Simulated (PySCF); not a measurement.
# BH2Cl (SMILES BCl): SVWN5/STO-3G

Aim: the vertical ionisation energy of BH2Cl at SVWN5/STO-3G, from 2 runs. Input form: a Python script.

Program for the calculation: PySCF 2.14.0.

### Step 1. Starting point

BH2Cl: 4 atoms, total charge 0, spin state singlet. SMILES: `BCl`. The coordinates come from a PBE0-D4/def2-TZVP relaxation.

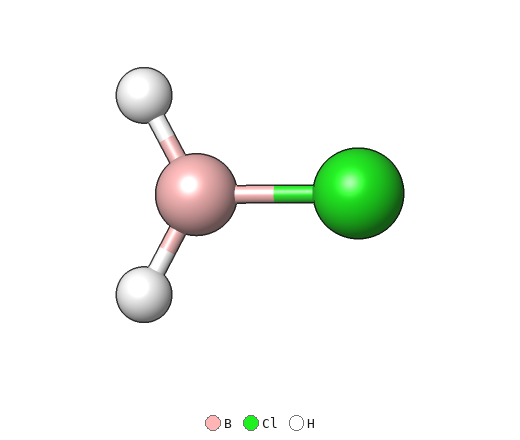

The structure, seen from a chosen angle (boron pink, chlorine green, hydrogen white).

### Step 2. The energy at SVWN5/STO-3G

run.py

```python
from pyscf import gto, dft

mol = gto.M(
    atom='''
B   -0.116700   0.021700  -0.075300
Cl   1.365000  -0.395300   0.721200
H   -1.106200  -0.559500   0.240400
H   -0.086600   0.872800  -0.906600
''',
    spin=0,
    verbose=3,
    max_memory=1860,
    basis='sto-3g',
)

ks = dft.RKS(mol)
ks.xc = 'svwn'
ks.conv_tol = 1e-10
ks.grids.level = 5
ks.kernel()
if not ks.converged:
    ks = ks.newton().run(ks.mo_coeff, ks.mo_occ)

e_tot = ks.e_tot
print('E(%s) = %.9f' % ('SVWN5', e_tot))
```

On the command line:

```sh
$ OMP_NUM_THREADS=1 python run.py
```

The log of the run:

```text
converged SCF energy = -479.096124155238
E(SVWN5) = -479.096124155
```

Run time: 1.4 s. Hardware: 1 thread of Arm Neoverse V1, shared host; peak memory 0.14 GiB.

### Step 3. The doublet cation

input.py

```python
from pyscf import gto, dft

mol = gto.M(
    atom='''
B   -0.116700   0.021700  -0.075300
Cl   1.365000  -0.395300   0.721200
H   -1.106200  -0.559500   0.240400
H   -0.086600   0.872800  -0.906600
''',
    charge=1,
    max_memory=1860,
    verbose=4,
    basis='sto-3g',
    spin=1,
)

calc0 = dft.UKS(mol, xc='svwn')
calc0.grids.level = 5
calc0.conv_tol = 1e-10
calc0.kernel()
if not calc0.converged:
    calc0 = calc0.newton().run(calc0.mo_coeff, calc0.mo_occ)

etot = calc0.e_tot
print(f'total energy: {etot:.8f} hartree')
```

On the command line:

```sh
$ OMP_NUM_THREADS=1 python input.py
```

The log of the run:

```text
PySCF version 2.14.0

[INPUT] num. atoms = 4
[INPUT] num. electrons = 23
[INPUT] charge = 1
[INPUT] spin (= nelec alpha-beta = 2S) = 1
[INPUT] symmetry False subgroup None
[INPUT] Mole.unit = angstrom
[INPUT] Symbol           X                Y                Z      unit          X                Y                Z       unit  Magmom
[INPUT]  1 B     -0.116700000000   0.021700000000  -0.075300000000 AA   -0.220531038737   0.041007056903  -0.142296377180 Bohr   0.0
[INPUT]  2 Cl     1.365000000000  -0.395300000000   0.721200000000 AA    2.579476160031  -0.747008737041   1.362870481036 Bohr   0.0
[INPUT]  3 H     -1.106200000000  -0.559500000000   0.240400000000 AA   -2.090415038994  -1.057301766694   0.454290160345 Bohr   0.0
[INPUT]  4 H     -0.086600000000   0.872800000000  -0.906600000000 AA   -0.163650282387   1.649352961520  -1.713225704531 Bohr   0.0

nuclear repulsion = 37.7830159999581
number of shells = 10
number of NR pGTOs = 48
number of NR cGTOs = 16
basis = sto-3g
ecp = {}

******** <class 'pyscf.dft.uks.UKS'> ********
method = UKS
initial guess = minao
damping factor = 0
level_shift factor = 0
DIIS = <class 'pyscf.scf.diis.CDIIS'>
diis_start_cycle = 1
diis_space = 8
diis_damp = 0
SCF conv_tol = 1e-10
SCF conv_tol_grad = None
SCF max_cycles = 50
direct_scf = True
direct_scf_tol = 1e-13
number electrons alpha = 12  beta = 11
XC library pyscf.dft.libxc version 7.0.0
    S. Lehtola, C. Steigemann, M. J.T. Oliveira, and M. A.L. Marques.,  SoftwareX 7, 1–5 (2018)
XC functionals = svwn
    P. A. M. Dirac.,  Math. Proc. Cambridge Philos. Soc. 26, 376 (1930)
    F. Bloch.,  Z. Phys. 57, 545 (1929)
    S. H. Vosko, L. Wilk, and M. Nusair.,  Can. J. Phys. 58, 1200 (1980)
radial grids:
    Treutler-Ahlrichs [JCP 102, 346 (1995); DOI:10.1063/1.469408] (M4) radial grids

becke partition: Becke, JCP 88, 2547 (1988); DOI:10.1063/1.454033
pruning grids: <function nwchem_prune>
grids dens level: 5
symmetrized grids: False
atomic radii adjust function: <function treutler_atomic_radii_adjust>
small_rho_cutoff = 0
Set gradient conv threshold to 1e-05
tot grids = 133288
init E= -478.778122838126
[... the frontier-level lines of each cycle are left out ...]

cycle= 1 E= -478.678749395181  delta_E= 0.0994  |g|= 0.191  |ddm|= 1.63
cycle= 2 E= -478.426300559551  delta_E= 0.252  |g|= 0.598  |ddm|= 1.16
cycle= 3 E= -478.712693655991  delta_E= -0.286  |g|= 0.0264  |ddm|= 0.834
cycle= 4 E= -478.712785840093  delta_E= -9.22e-05  |g|= 0.0192  |ddm|= 0.0566
cycle= 5 E= -478.713217419844  delta_E= -0.000432  |g|= 0.00232  |ddm|= 0.0352
cycle= 6 E= -478.713223166425  delta_E= -5.75e-06  |g|= 0.000383  |ddm|= 0.00511
cycle= 7 E= -478.71322332094  delta_E= -1.55e-07  |g|= 1.58e-05  |ddm|= 0.000683
cycle= 8 E= -478.713223321229  delta_E= -2.89e-10  |g|= 3.18e-06  |ddm|= 3.2e-05
cycle= 9 E= -478.71322332124  delta_E= -1.15e-11  |g|= 7.47e-07  |ddm|= 7.43e-06
Extra cycle  E= -478.713223321238  delta_E= 1.82e-12  |g|= 1.43e-06  |ddm|= 4.93e-06
converged SCF energy = -478.713223321238  <S^2> = 0.75063016  2S+1 = 2.0006301
total energy: -478.71322332 hartree
```

Run time: 1.9 s. Hardware: 1 thread of Arm Neoverse V1, shared host; peak memory 0.14 GiB.

### Step 4. What came out

Level: SVWN5/STO-3G.

| quantity | value |
| --- | --- |
| singlet BH2Cl: total energy | -479.09612 Eh |
| singlet BH2Cl: dipole moment | 0.76 D |
| singlet BH2Cl: HOMO energy | -5.61 eV |
| singlet BH2Cl: LUMO energy | -0.76 eV |
| singlet BH2Cl: HOMO–LUMO gap | 4.85 eV |
| doublet cation: total energy | -478.71322 Eh |
| doublet cation: HOMO energy (highest over α and β) | -16.06 eV |
| doublet cation: LUMO energy (lowest over α and β) | -15.12 eV |
| doublet cation: ⟨S²⟩ | 0.751 |
| vertical ionisation energy (to the doublet cation) | 10.419 eV |

Removing an electron at fixed nuclei costs 10.42 eV (240 kcal/mol). −ε(HOMO) before ionisation, 5.61 eV, is 4.81 eV below this ionisation energy. In a minimal basis such a difference can be off by several eV, whatever the method. Mulliken charges (singlet BH2Cl) run from -0.12 on Cl2 to +0.10 on B1.
